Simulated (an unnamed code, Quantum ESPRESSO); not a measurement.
# One crystal, two programs: phonons of Pd

Palladium (Pd, space group Fm3̄m, No. 225). All runs use LDA. The cells differ a little: a = 3.845 Å (Quantum ESPRESSO) and a = 3.839 Å (unnamed code).

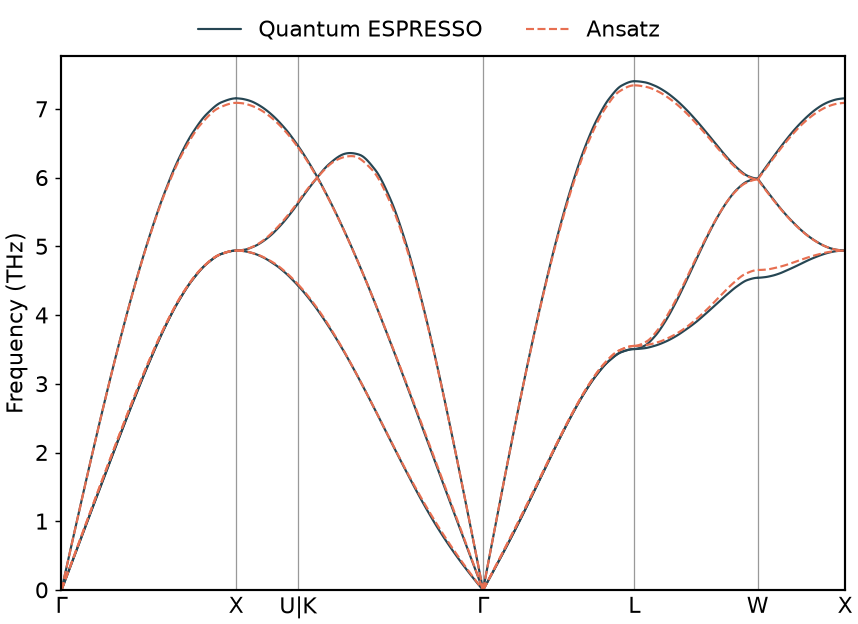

| branch at X | Quantum ESPRESSO (THz) | unnamed code (THz) |
| --- | --- | --- |
| 1 | 4.94 | 4.94 |
| 2 | 4.94 | 4.94 |
| 3 | 7.16 | 7.09 |

At the labelled points that lie on all the meshes, no frequency differs by more than 0.11 THz, or 1.5 % of the highest one. Besides the program, at least the pseudopotentials, the smearing, the cutoffs and the k-point meshes differ between the runs.

Values given without a source come from calculations.

Wall times in the study that this comes from, which may hold more runs than are used here (LDA, Pd, 1 atom), on shared hosts:

| program | run | k-mesh | cutoff | q-mesh | hardware | wall time |
| --- | --- | --- | --- | --- | --- | --- |
| unnamed code | DFPT phonons | 24×24×24 | 420 eV | 4×4×4 | 4 threads of Arm Neoverse V2 | 4.5 min |

Each time is that of one step. Some steps read the files of earlier runs, which need not all be listed here.

[This study's Quantum ESPRESSO runs used version 7.5.]
